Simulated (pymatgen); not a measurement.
# Ca₃BiN with part of its Ca replaced by Ba

Ca₃BiN in the cubic space group Pm3̄m, a = 4.888 Å. Kinematic patterns for Co Kα radiation (1.7903 Å), with 20 %, 30 % and 40 % of the Ca atoms replaced at random by Ba. Each pattern is scaled to its strongest line.

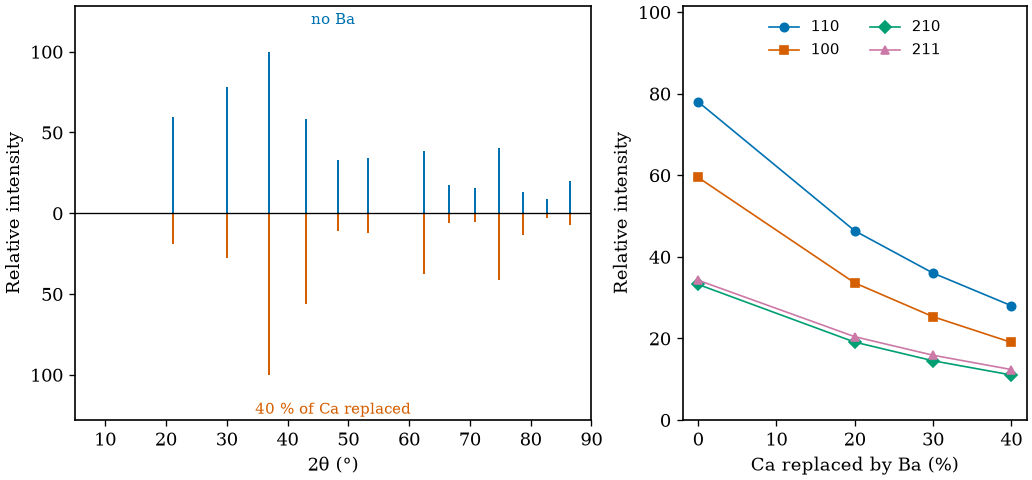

(110) at 30.02° changes most, from 78 % of the strongest line to 28 %. Ba has 56 electrons, Ca 20, so the site scatters X-rays more strongly, and lines in which it adds to or cancels the other atoms grow or fade. The cell was kept fixed, so the lines stay where they are; in a real solid solution the lattice constants would change too and shift them.

Unless a measurement is named, the values are calculated.

Wall times of the underlying runs (pymatgen, X-ray powder pattern, Ca3BiN): 4 runs, 1.5 to 1.6 s each, on 1 thread of Arm Neoverse V1, shared host.
